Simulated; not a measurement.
# GdCd₂: magnetic order against temperature

GdCd₂ in the hexagonal space group P6/mmm; a = 4.965 Å and c = 3.481 Å. Classical Heisenberg spins (640 of them), simulated by Monte Carlo with exchange couplings computed with PBEsol with a Hubbard term (U − J = 6.0 eV on Gd, a chosen value on which the result depends).

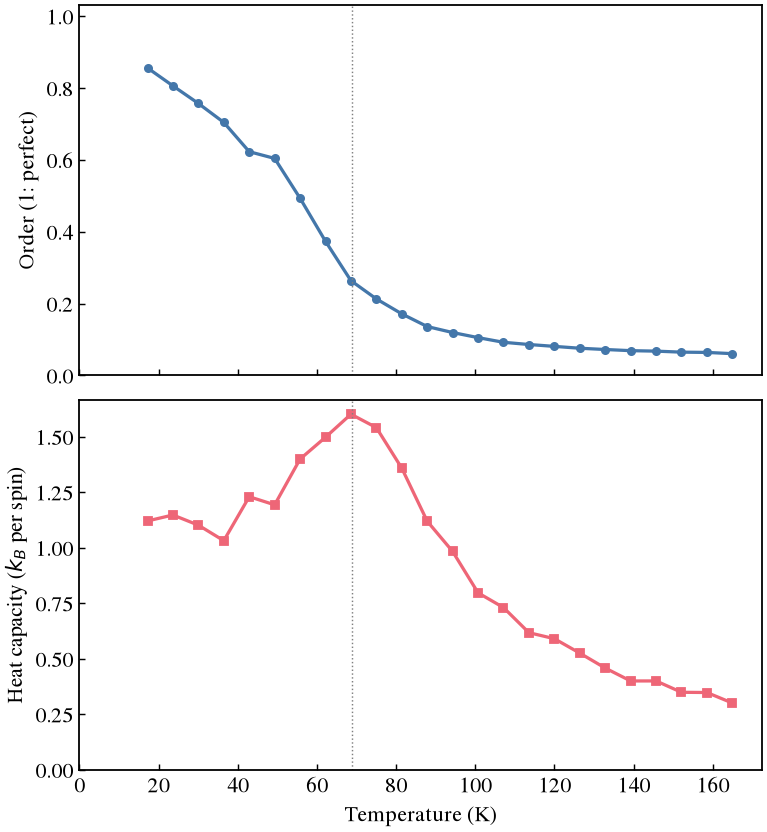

The heat capacity peaks near 69 K, where the ferromagnetic order breaks down; the grid of temperatures makes this uncertain by some 6 K. Mean-field theory with the same couplings puts the transition at 140 K, about 100 % higher, because it leaves out the fluctuations of neighbouring spins. Couplings and temperature belong to the order that was computed; the real material may order differently. Above the peak a little order remains because the simulated piece of crystal is finite, and the scatter of the points is statistical. Towards low temperature the heat capacity tends to one k_B per spin, not to zero: the spins are classical vectors.

The run says nothing on whether this crystal structure is the stable one.

Measured cost: 10 min on 4 threads of Arm Neoverse V1, shared host (SCF, exchange couplings and bands, from a saved state, PBEsol+U, spin-polarised, GdCd2, 3 atoms, k-mesh 10×10×12, cutoff 420 eV). The earlier runs whose files it reads are not counted.
